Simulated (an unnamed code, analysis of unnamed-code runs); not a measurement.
# A hop of S in MgIn2S4 (Fd-3m), charge 0, part 2 of 3

Wanted: path and barrier of a jump of S in MgIn2S4 (Fd-3m) at charge 0. The case: V_S hop (3.6 Å), in a cell of 56 host atoms with 1 S taken out.

unnamed code; plane-wave PAW DFT, PBEsol; nudged elastic band between two relaxed defect structures.

So far: Starting point; Relaxation of the start point, charge 0.

## 3. Relaxation of the end point, charge 0

Level of this step: plane-wave PAW DFT, PBEsol; relaxation of all atoms of a defect supercell (unnamed code).

The end point is relaxed in the same cell and settings, so that the two energies compare. Atoms more than 3.2 Å from the middle of the hop start where the first relaxation left them, the nearer ones on or close to their ideal places, with small random displacements.

The input, q0.end/input.yaml:

```yaml
crystal:
  lattice:
    - [10.75817517, 0.0, 0.0]
    - [0.0, 10.75817517, 0.0]
    - [0.0, 0.0, 10.75817517]
  atoms:
    - { symbol: Mg, position: [-0.00371313, -0.00133572, 0.49600613] }
    - { symbol: Mg, position: [-0.00331337, 0.50347017, 0.00176449] }
[... 1 atom line left out ...]
    - { symbol: Mg, position: [0.50696796, 0.50252847, 0.49742252] }
[... 3 atom lines left out ...]
    - { symbol: Mg, position: [0.75655235, 0.75264702, 0.74721498] }
[... 3 atom lines left out ...]
    - { symbol: In, position: [0.63218595, 0.62832817, 0.09680464] }
[... 3 atom lines left out ...]
    - { symbol: In, position: [0.88331992, 0.8644691, 0.13603181] }
[... 3 atom lines left out ...]
    - { symbol: In, position: [0.875, 0.625, 0.375] }
[... 3 atom lines left out ...]
    - { symbol: In, position: [0.625, 0.875, 0.375] }
[... 3 atom lines left out ...]
    - { symbol: S, position: [0.87932379, 0.61429401, 0.61765853] }
[... 3 atom lines left out ...]
    - { symbol: S, position: [0.632116, 0.632116, 0.367884] }
[... 3 atom lines left out ...]
    - { symbol: S, position: [0.86769291, 0.63230709, 0.13230709] }
[... 11 atom lines left out ...]
    - { symbol: S, position: [0.63230709, 0.86769291, 0.13230709] }
[... 6 atom lines left out ...]
    - { symbol: S, position: [0.61936377, 0.88259605, 0.61493875] }
basis:
  ecutwfc: 420
  xc_grid: 2
hamiltonian:
  xc: pbesol
kpoints:
  mp_grid: { grid: [1, 1, 1], shift: [0.25, 0.25, 0.25] }
scf:
  occupations: { method: fixed }
  max_iter: 150
output:
  forces: true
relax:
  f_tol: 0.02
  max_steps: 70
  random_displacement: { amplitude: 0.01, seed: 6464 }
```

Run with:

```console
$ dft run input.yaml --threads 32 --pin off --max-ram 84787MiB --backend cuda --events-out ev --progress --plain --runs-dir out --max-vram 78GiB
```

Numbers of over 12 decimals in the logs are rounded to 6 here.

Output:

```text
[...]
Crystal: 55 atoms, lattice volume = 1245.133 Å³
Basis set: ecut = 420 eV, 24303 PW (Γ), exchange–correlation on 144×144×144 points (8 copies of the dense FFT grid, shifted against one another)
Bands: 292, of which v1, the nominal top of the filled ones, is band 237 counted from 1 (236 counted from 0)
Symmetry: 1 space group operations
k-points: 1
[...]
SCF iter   1: F=—  HF=-131178.584276 eV  |F-HF|=—  |Δ(HF+E_count)|=         —  Δρ=5.55e-3  dr2=1.04e0  ethr=1.77e-3  ⟨swp⟩=5.0  Hψ=830  notcnv=0  defer=51
[...]
SCF iter   2: F=—  HF=-131178.349297 eV  |F-HF|=—  |Δ(HF+E_count)|=   2.35e-1  Δρ=2.25e-3  dr2=1.26e-1  ethr=2.20e-4  ⟨swp⟩=4.0  Hψ=436  notcnv=0  defer=53
[...]
SCF iter   7: F=-131178.316420 eV  HF=-131178.316421 eV  |F-HF|=1.63e-6  |Δ(HF+E_count)|=   6.42e-6  Δρ=9.08e-6  dr2=2.97e-6  ethr=2.11e-9  ⟨swp⟩=4.0  Hψ=779  notcnv=0
SCF 1 converged in 7 iterations: F = -131178.316420 eV  dr2 = 2.97e-6
[...]
max |Σ_I F_I| component: 8.28e-5 eV/Å
--- Relaxed structure (13 steps of the walk, 13 accepted, 0 SCFs on fresh bases) ---
  F+E_penalty+E_count = -131179.30139848 eV   max|allowed force component| = 1.605e-2 eV/Å
  atoms:
    - { symbol: Mg, position: [-0.000125, -0.000938, 0.492874] }
    - { symbol: Mg, position: [-0.002531, 0.502053, 0.001910] }
    [... 1 atom left out ...]
    - { symbol: Mg, position: [0.504111, 0.503318, 0.499809] }
    [... 7 atoms left out ...]
    - { symbol: In, position: [0.636607, 0.635699, 0.114898] }
    [... 3 atoms left out ...]
    - { symbol: In, position: [0.896256, 0.895393, 0.229787] }
    [... 3 atoms left out ...]
    - { symbol: In, position: [0.873689, 0.599632, 0.366528] }
    [... 3 atoms left out ...]
    - { symbol: In, position: [0.600521, 0.872805, 0.366654] }
    [... 3 atoms left out ...]
    - { symbol: S, position: [0.882626, 0.617374, 0.606650] }
    [... 3 atoms left out ...]
    - { symbol: S, position: [0.636409, 0.635517, 0.363386] }
    [... 3 atoms left out ...]
    - { symbol: S, position: [0.875635, 0.644899, 0.136664] }
    [... 11 atoms left out ...]
    - { symbol: S, position: [0.645764, 0.874751, 0.136759] }
    [... 6 atoms left out ...]
    - { symbol: S, position: [0.618160, 0.881800, 0.606777] }
```

Run time: 6.2 s. Hardware: 1 × NVIDIA GB200 with 32 threads of Arm Neoverse V2, shared host; peak memory 1.3 GiB; 25 s of CPU time.

Step by step:

```tsv
step	energy less that of the first step (eV)	largest force component (eV/Å)
1	0.0000	0.9852
3	-0.6289	0.2483
5	-0.7440	0.2190
7	-0.8579	0.3047
9	-0.9412	0.3064
11	-0.9730	0.0947
13	-0.9850	0.0161
```

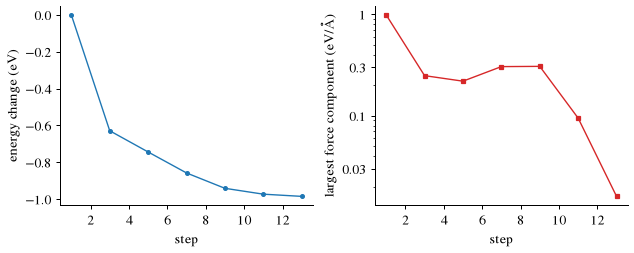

Energy and largest force along the relaxation.

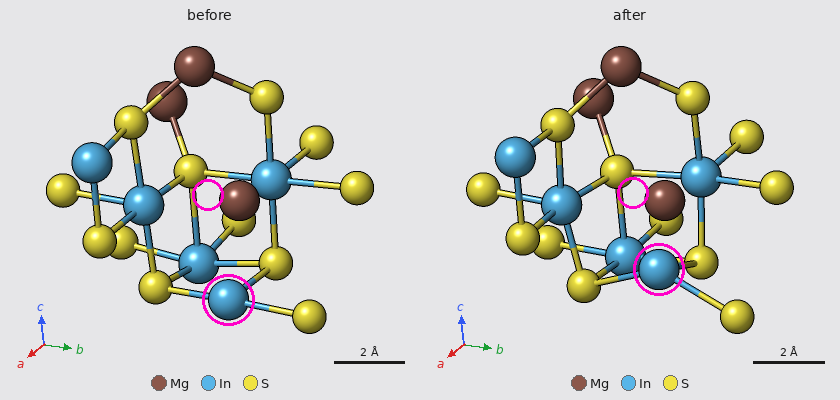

Before and after: the atoms that start within 5 Å of the centre. In16, which moves most, is ringed if it is among them. A ring with no atom in it marks the middle of the ideal hop. Bonds to atoms that aren't drawn are left out.

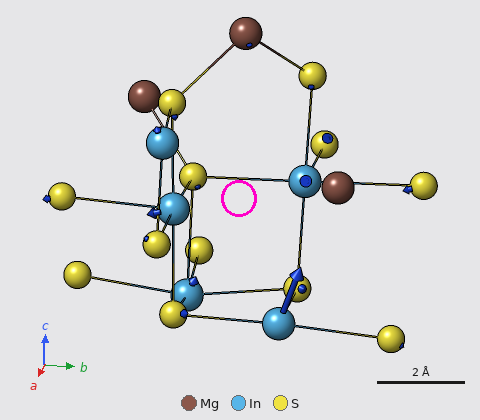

Displacements in the relaxation from the typed sites near the centre, exaggerated; the longest in the cell stands for 1.07 Å. A ring marks the middle of the ideal hop wherever no atom is near it. Bonds to atoms that aren't drawn are left out.

The atoms that moved most (Å, from the sites as typed, ahead of the random displacement):

```tsv
atom	dx	dy	dz	length
In16	0.138	0.333	1.009	1.071
In20	-0.016	-0.273	-0.091	0.288
In24	-0.265	-0.024	-0.089	0.280
S42	-0.245	0.007	0.012	0.245
In12	0.046	0.079	0.195	0.216
S39	0.033	-0.187	-0.055	0.198
In21	0.073	-0.164	0.024	0.181
S48	0.143	0.076	0.048	0.169
```

Neighbours of S32 at the end:

```tsv
atom	distance (Å)
Mg4	2.490
In20	2.582
In24	2.582
In12	2.673
S48	3.547
S36	3.547
S28	3.729
S55	3.730
S26	3.766
S54	3.766
```

This step gave:

```
free energy                                                                                       : -131179.3014 eV
r.m.s. move of the farther half of the atoms                                                      : 0.06818 Å
largest move from the ideal geometry of this structure, a common shift of the far atoms taken out : 1.193 Å
```

The relaxation gained 0.985 eV and ended with a largest force component of 0.016 eV/Å. The end lies 0.004 eV above the start.

## 4. Nudged elastic band, charge 0

5 movable images are laid between the ends on a pair-potential path, which keeps atoms from colliding in the first guess. Each image feels the true force across the path and a spring force along it. The highest image is set to climb to the top of the path.

This step: plane-wave PAW DFT, PBEsol; nudged elastic band between two relaxed defect structures.

The input, q0.neb/input.yaml:

```yaml
crystal:
  lattice:
    - [10.75817517, 0.0, 0.0]
    - [0.0, 10.75817517, 0.0]
    - [0.0, 0.0, 10.75817517]
  atoms:
    - { symbol: Mg, position: [-0.00221532, -0.00118437, 0.49585397] }
    - { symbol: Mg, position: [-0.00181556, 0.50362151, 0.00161233] }
    - { symbol: Mg, position: [0.49915481, -0.00266895, 0.00256649] }
    - { symbol: Mg, position: [0.50846577, 0.50267982, 0.49727036] }
    - { symbol: Mg, position: [0.24914758, 0.25075515, 0.74892273] }
    - { symbol: Mg, position: [0.25843054, 0.74575667, 0.25318082] }
    - { symbol: Mg, position: [0.7575644, 0.25234092, 0.24684836] }
    - { symbol: Mg, position: [0.75805016, 0.75279836, 0.74706281] }
    - { symbol: In, position: [0.12735263, 0.12485058, 0.12705241] }
    - { symbol: In, position: [0.12323525, 0.63040689, 0.60915389] }
    - { symbol: In, position: [0.62746564, 0.12574277, 0.62835567] }
    - { symbol: In, position: [0.63368376, 0.62847952, 0.09665247] }
    - { symbol: In, position: [0.37836494, 0.37608387, 0.12622601] }
    - { symbol: In, position: [0.3779087, 0.87396323, 0.62407475] }
    - { symbol: In, position: [0.88137774, 0.37240845, 0.6274582] }
    - { symbol: In, position: [0.88481773, 0.86462045, 0.13587965] }
    - { symbol: In, position: [0.37198937, 0.12956269, 0.37816176] }
    - { symbol: In, position: [0.37107247, 0.62168004, 0.87014944] }
    - { symbol: In, position: [0.87744629, 0.12059608, 0.87955574] }
    - { symbol: In, position: [0.77016482, 0.60387357, 0.39546849] }
    - { symbol: In, position: [0.12371854, 0.38992081, 0.3698694] }
    - { symbol: In, position: [0.12684613, 0.87303406, 0.87528095] }
    - { symbol: In, position: [0.62723204, 0.37152592, 0.87420691] }
    - { symbol: In, position: [0.63281117, 0.90081887, 0.37244366] }
    - { symbol: S, position: [0.38494524, 0.11731066, 0.61941218] }
    - { symbol: S, position: [0.39351139, 0.61827232, 0.1166558] }
    - { symbol: S, position: [0.88525673, 0.1105334, 0.12190432] }
    - { symbol: S, position: [0.88082159, 0.61444535, 0.61750636] }
    - { symbol: S, position: [0.37048358, 0.37246778, 0.36798193] }
    - { symbol: S, position: [0.36989976, 0.86513459, 0.86712161] }
    - { symbol: S, position: [0.8694239, 0.36413529, 0.87104607] }
    - { symbol: S, position: [0.86271954, 0.85534946, 0.37495791] }
    - { symbol: S, position: [0.37025245, 0.13300195, 0.13482258] }
    - { symbol: S, position: [0.3701827, 0.63210851, 0.62697976] }
    - { symbol: S, position: [0.86935435, 0.1292087, 0.63595284] }
    - { symbol: S, position: [0.86334516, 0.62534504, 0.1449745] }
    - { symbol: S, position: [0.12030086, 0.1161718, 0.88394028] }
    - { symbol: S, position: [0.11474607, 0.62449221, 0.37445397] }
    - { symbol: S, position: [0.61729682, 0.13272668, 0.383483] }
    - { symbol: S, position: [0.61657116, 0.61650153, 0.86574954] }
    - { symbol: S, position: [0.38452916, 0.38056527, 0.88238741] }
    - { symbol: S, position: [0.3928248, 0.88274358, 0.38114876] }
    - { symbol: S, position: [0.88089986, 0.38202673, 0.38456373] }
    - { symbol: S, position: [0.88482582, 0.87827663, 0.88947646] }
    - { symbol: S, position: [0.13492906, 0.36867024, 0.12907026] }
    - { symbol: S, position: [0.13443792, 0.87068212, 0.63061361] }
    - { symbol: S, position: [0.63546845, 0.36723419, 0.63239084] }
    - { symbol: S, position: [0.63563085, 0.86477793, 0.13493457] }
    - { symbol: S, position: [0.13172779, 0.13857632, 0.36896909] }
    - { symbol: S, position: [0.1310626, 0.63145287, 0.86165427] }
    - { symbol: S, position: [0.633847, 0.12914825, 0.87099251] }
    - { symbol: S, position: [0.12113821, 0.38561382, 0.61501979] }
    - { symbol: S, position: [0.12469049, 0.88066767, 0.12023544] }
    - { symbol: S, position: [0.62134126, 0.3864566, 0.11791886] }
    - { symbol: S, position: [0.62086157, 0.88274739, 0.61478658] }
basis:
  ecutwfc: 420
  xc_grid: 2
hamiltonian:
  xc: pbesol
kpoints:
  mp_grid: { grid: [1, 1, 1], shift: [0.25, 0.25, 0.25] }
scf:
  occupations: { method: fixed }
  max_iter: 150
output:
  forces: true
neb:
  images: 5
  f_tol: 0.04
  climbing: true
  initial_path: idpp
  max_iterations: 45
  order_check: false
  final_atoms:
    - { symbol: Mg, position: [0.00109299, -0.00020914, 0.49506645] }
    - { symbol: Mg, position: [-0.0013126, 0.50278187, 0.00410147] }
[... 1 atom line left out ...]
    - { symbol: Mg, position: [0.50532954, 0.50404727, 0.50200139] }
[... 3 atom lines left out ...]
    - { symbol: Mg, position: [0.75619626, 0.75486811, 0.74353764] }
[... 3 atom lines left out ...]
    - { symbol: In, position: [0.63782518, 0.63642858, 0.11708976] }
[... 3 atom lines left out ...]
    - { symbol: In, position: [0.89747444, 0.89612184, 0.23197879] }
[... 3 atom lines left out ...]
    - { symbol: In, position: [0.8749079, 0.60036099, 0.3687203] }
[... 3 atom lines left out ...]
    - { symbol: In, position: [0.60173941, 0.87353407, 0.36884576] }
[... 3 atom lines left out ...]
    - { symbol: S, position: [0.88384488, 0.61810282, 0.60884219] }
[... 3 atom lines left out ...]
    - { symbol: S, position: [0.63762744, 0.63624625, 0.36557844] }
[... 3 atom lines left out ...]
    - { symbol: S, position: [0.8768535, 0.64562799, 0.13885639] }
[... 11 atom lines left out ...]
    - { symbol: S, position: [0.64698209, 0.87548047, 0.13895053] }
[... 6 atom lines left out ...]
    - { symbol: S, position: [0.61937896, 0.88252889, 0.60896913] }
```

Output:

```text
[...]
Warning: neb: disabling space-group detection — the band's intermediate images generally break the endpoint symmetry, so the full k-mesh is solved, and no spatial operation symmetrises the density, except that a semilocal band can use its path's symmetry [...]
[...]
parallel-image band execution: 3 concurrent image workers
NEB image 0
[...]
Crystal: 55 atoms, lattice volume = 1245.133 Å³
Basis set: ecut = 420 eV, 24303 PW (Γ), exchange–correlation on 144×144×144 points (8 copies of the dense FFT grid, shifted against one another)
Bands: 292, of which v1, the nominal top of the filled ones, is band 237 counted from 1 (236 counted from 0)
Symmetry: 1 space group operations
k-points: 1
[...]
SCF iter   1: F=—  HF=-131179.438805 eV  |F-HF|=—  |Δ(HF+E_count)|=         —  Δρ=5.03e-3  dr2=4.57e-1  ethr=1.77e-3  ⟨swp⟩=5.0  Hψ=828  notcnv=0  defer=51
[...]
SCF iter   2: F=—  HF=-131179.318790 eV  |F-HF|=—  |Δ(HF+E_count)|=   1.20e-1  Δρ=1.98e-3  dr2=6.51e-2  ethr=9.65e-5  ⟨swp⟩=2.0  Hψ=398  notcnv=0  defer=53
[...]
SCF iter   9: F=-131179.305135 eV  HF=-131179.305135 eV  |F-HF|=2.50e-9  |Δ(HF+E_count)|=   4.06e-8  Δρ=5.71e-7  dr2=7.54e-9  ethr=2.11e-11  ⟨swp⟩=4.0  Hψ=665  notcnv=0
SCF 1 converged in 9 iterations: F = -131179.305135 eV  dr2 = 7.54e-9
[...]
NSCF: frozen V_eff on 1 k-points
NEB image 6
[...]
SCF 2 converged in 9 iterations: F = -131179.301399 eV  dr2 = 6.86e-9
[...]
NEB end point (image 0): max|allowed force component| = 9.222e-3 eV/Å (the criterion of neb.relax_end_points is 1.000e-2)
NEB end point (image 6): max|allowed force component| = 1.606e-2 eV/Å (the criterion of neb.relax_end_points is 1.000e-2)
NEB image 1
[...]
SCF 3 converged in 9 iterations: F = -131178.430720 eV  dr2 = 9.31e-9
[...]
SCF 8 converged in 9 iterations: F = -131178.814997 eV  dr2 = 1.59e-8
[...]
SCF 13 converged in 8 iterations: F = -131178.859820 eV  dr2 = 3.42e-8
[...]
SCF 18 converged in 8 iterations: F = -131178.856130 eV  dr2 = 1.18e-8
[...]
SCF 23 converged in 8 iterations: F = -131178.786755 eV  dr2 = 2.75e-8
[...]
SCF 28 converged in 8 iterations: F = -131178.731982 eV  dr2 = 5.77e-8
[...]
SCF 33 converged in 8 iterations: F = -131178.665795 eV  dr2 = 8.29e-8
[...]
SCF 38 converged in 8 iterations: F = -131178.654039 eV  dr2 = 2.96e-8
[...]
SCF 43 converged in 8 iterations: F = -131178.679617 eV  dr2 = 1.70e-8
[...]
SCF 48 converged in 7 iterations: F = -131178.689276 eV  dr2 = 7.41e-8
[...]
SCF 53 converged in 8 iterations: F = -131178.702492 eV  dr2 = 3.35e-8
[...]
SCF 58 converged in 9 iterations: F = -131178.785116 eV  dr2 = 2.19e-8
[...]
SCF 63 converged in 9 iterations: F = -131178.896189 eV  dr2 = 2.85e-8
[...]
SCF 68 converged in 9 iterations: F = -131179.015902 eV  dr2 = 2.71e-8
[...]
SCF 73 converged in 9 iterations: F = -131179.095177 eV  dr2 = 2.19e-8
[...]
SCF 78 converged in 8 iterations: F = -131179.116608 eV  dr2 = 6.31e-8
[...]
SCF 83 converged in 7 iterations: F = -131179.119953 eV  dr2 = 9.35e-8
[...]
SCF 88 converged in 6 iterations: F = -131179.121761 eV  dr2 = 3.38e-8
[...]
SCF 93 converged in 7 iterations: F = -131179.123683 eV  dr2 = 2.67e-8
[...]
SCF 98 converged in 5 iterations: F = -131179.124027 eV  dr2 = 8.01e-8
[...]
SCF 103 converged in 5 iterations: F = -131179.123944 eV  dr2 = 2.47e-8
[...]
SCF converged after 5 iterations
[...]
6    9.2997      0.003737                                 —
  climbing-image geometry (image 3):
  cell:  # Å, volume = 1245.1333 Å³
    - [10.75817517, 0.0, 0.0]
    - [0.0, 10.75817517, 0.0]
    - [0.0, 0.0, 10.75817517]
  atoms:
    - { symbol: Mg, position: [-0.020750, -0.021599, 0.479442] }
    - { symbol: Mg, position: [-0.004872, 0.499765, 0.000148] }
    - { symbol: Mg, position: [0.500595, -0.005718, 0.000137] }
    - { symbol: Mg, position: [0.409350, 0.408451, 0.589632] }
    - { symbol: Mg, position: [0.241723, 0.240871, 0.765605] }
    - { symbol: Mg, position: [0.257286, 0.749816, 0.238968] }
    - { symbol: Mg, position: [0.750676, 0.256417, 0.238954] }
    - { symbol: Mg, position: [0.755728, 0.754891, 0.708767] }
    - { symbol: In, position: [0.128341, 0.127488, 0.116846] }
    - { symbol: In, position: [0.136028, 0.621464, 0.628137] }
    - { symbol: In, position: [0.622327, 0.135172, 0.628152] }
    - { symbol: In, position: [0.646258, 0.645403, 0.086029] }
    - { symbol: In, position: [0.384284, 0.383422, 0.115979] }
    - { symbol: In, position: [0.359868, 0.891383, 0.628150] }
    - { symbol: In, position: [0.892281, 0.358998, 0.628171] }
    - { symbol: In, position: [0.906929, 0.905989, 0.219996] }
    - { symbol: In, position: [0.370551, 0.133001, 0.365712] }
    - { symbol: In, position: [0.378771, 0.634637, 0.867963] }
    - { symbol: In, position: [0.864580, 0.103761, 0.874579] }
    - { symbol: In, position: [0.898203, 0.607177, 0.371536] }
    - { symbol: In, position: [0.133858, 0.369735, 0.365685] }
    - { symbol: In, position: [0.104634, 0.863733, 0.874543] }
    - { symbol: In, position: [0.635496, 0.377928, 0.867957] }
    - { symbol: In, position: [0.608069, 0.897404, 0.371451] }
    - { symbol: S, position: [0.377569, 0.142118, 0.611932] }
    - { symbol: S, position: [0.401864, 0.624669, 0.112116] }
    - { symbol: S, position: [0.884885, 0.127289, 0.112182] }
    - { symbol: S, position: [0.903996, 0.591558, 0.631666] }
    - { symbol: S, position: [0.373358, 0.372508, 0.362761] }
    - { symbol: S, position: [0.354894, 0.874096, 0.867534] }
    - { symbol: S, position: [0.874954, 0.354042, 0.867546] }
    - { symbol: S, position: [0.775445, 0.774622, 0.467197] }
    - { symbol: S, position: [0.372326, 0.140641, 0.124041] }
    - { symbol: S, position: [0.372364, 0.634960, 0.627367] }
    - { symbol: S, position: [0.866583, 0.123099, 0.625333] }
    - { symbol: S, position: [0.875202, 0.641867, 0.138939] }
    - { symbol: S, position: [0.108321, 0.107469, 0.879411] }
    - { symbol: S, position: [0.130887, 0.616542, 0.379142] }
    - { symbol: S, position: [0.617383, 0.130063, 0.379148] }
    - { symbol: S, position: [0.623845, 0.622997, 0.856864] }
    - { symbol: S, position: [0.388047, 0.387191, 0.866651] }
    - { symbol: S, position: [0.375447, 0.888123, 0.381986] }
    - { symbol: S, position: [0.888981, 0.374560, 0.381985] }
    - { symbol: S, position: [0.870100, 0.869224, 0.871691] }
    - { symbol: S, position: [0.141495, 0.371475, 0.124023] }
    - { symbol: S, position: [0.123958, 0.865728, 0.625308] }
    - { symbol: S, position: [0.635855, 0.371505, 0.627367] }
    - { symbol: S, position: [0.642731, 0.874360, 0.138887] }
    - { symbol: S, position: [0.128628, 0.127787, 0.361487] }
    - { symbol: S, position: [0.137522, 0.626228, 0.872020] }
    - { symbol: S, position: [0.627087, 0.136681, 0.872035] }
    - { symbol: S, position: [0.142964, 0.376707, 0.611924] }
    - { symbol: S, position: [0.128194, 0.884024, 0.112159] }
    - { symbol: S, position: [0.625529, 0.401009, 0.112115] }
    - { symbol: S, position: [0.592404, 0.903162, 0.631682] }
```

Run time: 32 s. Hardware: 1 × NVIDIA GB200 with 32 threads; peak memory 2 GiB; 2.1 min of CPU time.

In the SCF lines HF is the Harris–Foulkes energy and dr2 the Hartree energy of the density residual, in eV; the loop may stop once dr2 is under the threshold and the program's other checks hold. Hψ counts applications of the Hamiltonian.

Images along the path:

```tsv
image	path (Å)	energy (eV)	S32: x, y, z (Å)
0	0.000	0.0000	9.281, 9.202, 4.034
1	1.709	0.1812	9.340, 9.295, 4.027
2	3.417	0.8437	9.075, 9.068, 4.271
3	5.126	1.6688	8.342, 8.334, 5.026
4	6.517	1.4294	7.455, 7.444, 4.821
5	7.909	0.6731	6.975, 6.964, 4.025
6	9.300	0.0037	6.860, 6.845, 3.933
```

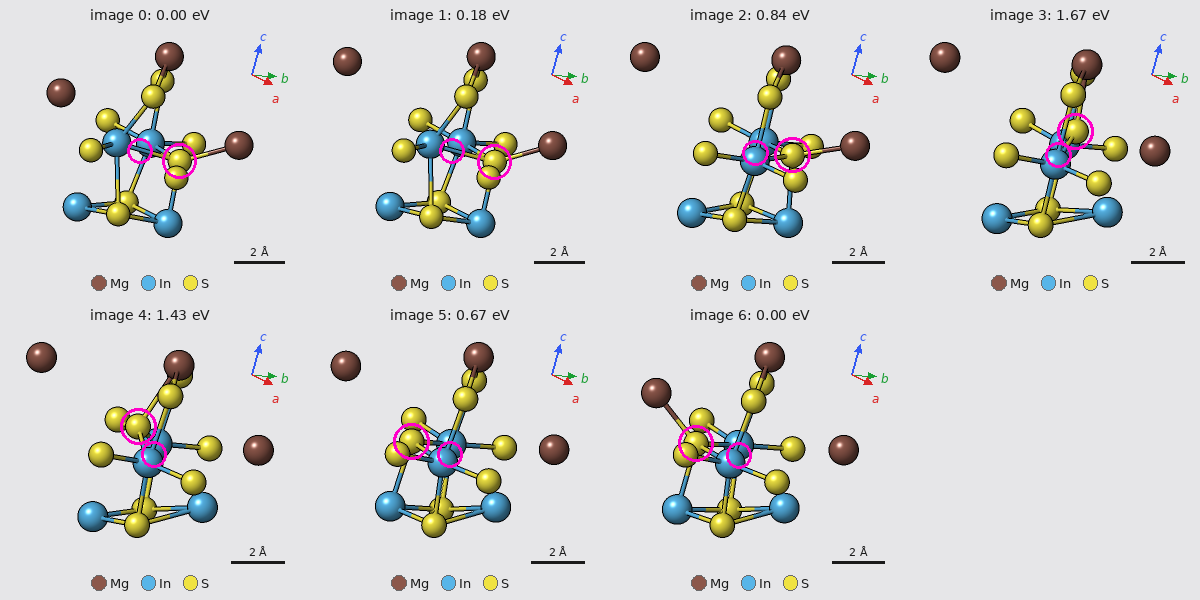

Images along the path; S32 is ringed. A ring with no atom in it marks the middle of the ideal hop. Bonds to atoms that aren't drawn are left out.

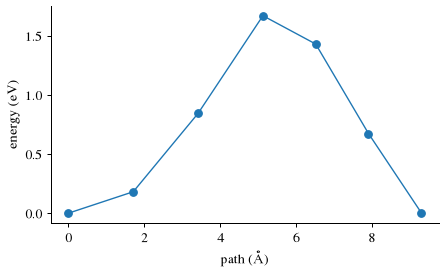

Energy along the path.

This step gave:

```
free energy      : -131177.6363 eV
barrier forward  : 1.669 eV
barrier backward : 1.665 eV
end less start   : 0.003737 eV
hop length       : 3.381 Å
```

(Part 2 of 3 ends here.)

[Logs are printed without paths, hosts, clocks, repeated set-up lines and the standing remarks that a program may print on its own settings, such as how far it seeks lower states.]

[Hosts, paths, dates, database ids (printed as entryN), source tags and the programs' standing remarks are cut or masked in the printed files.]
